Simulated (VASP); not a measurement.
# Neighbours in EuS, shell by shell

EuS (space group Fm3̄m, No. 225); a = 5.709 Å. This is the relaxed structure, by PBEsol in VASP.

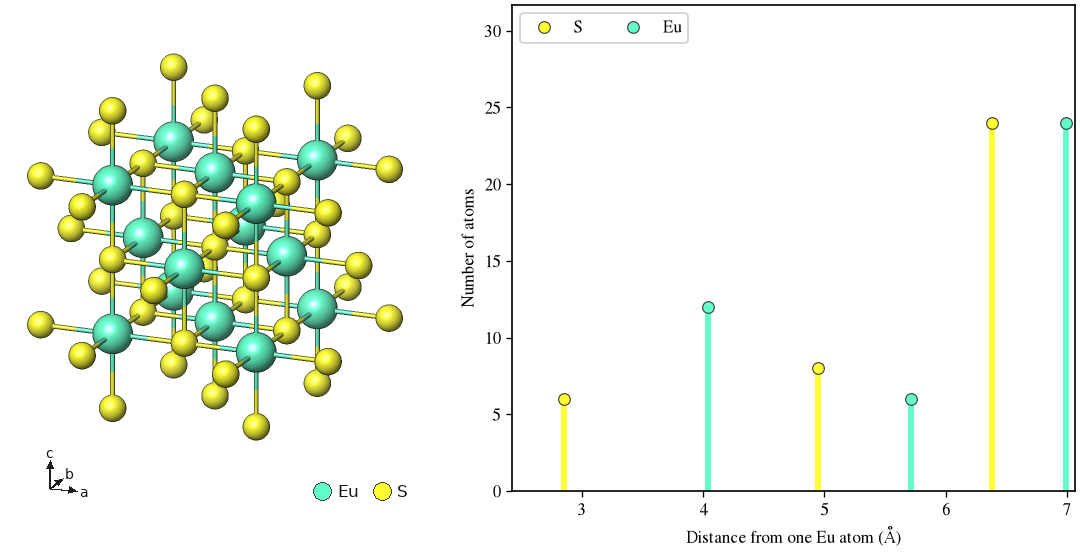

Counting outward from one Eu, the atoms come in shells: 6 S at 2.85 Å, 12 Eu at 4.04 Å, 8 S at 4.94 Å and 6 Eu at 5.71 Å. A pair distribution function has its peaks at these distances, each broadened by the atoms' motion. The nearest other Eu atoms lie 4.04 Å away, 1.41 times as far as the first shell.

| distance (Å) | element | atoms |
| --- | --- | --- |
| 2.855 | S | 6 |
| 4.037 | Eu | 12 |
| 4.944 | S | 8 |
| 5.709 | Eu | 6 |
| 6.383 | S | 24 |
| 6.992 | Eu | 24 |

Cost of the run (VASP, cell relaxation, PBEsol, spin-polarised, EuS, 2 atoms, k-mesh 6×6×6, cutoff 450 eV): 2.5 min of wall time on 4 MPI ranks of Intel Xeon Platinum 8259CL at 2.50GHz (Skylake/Cascade Lake), shared host.
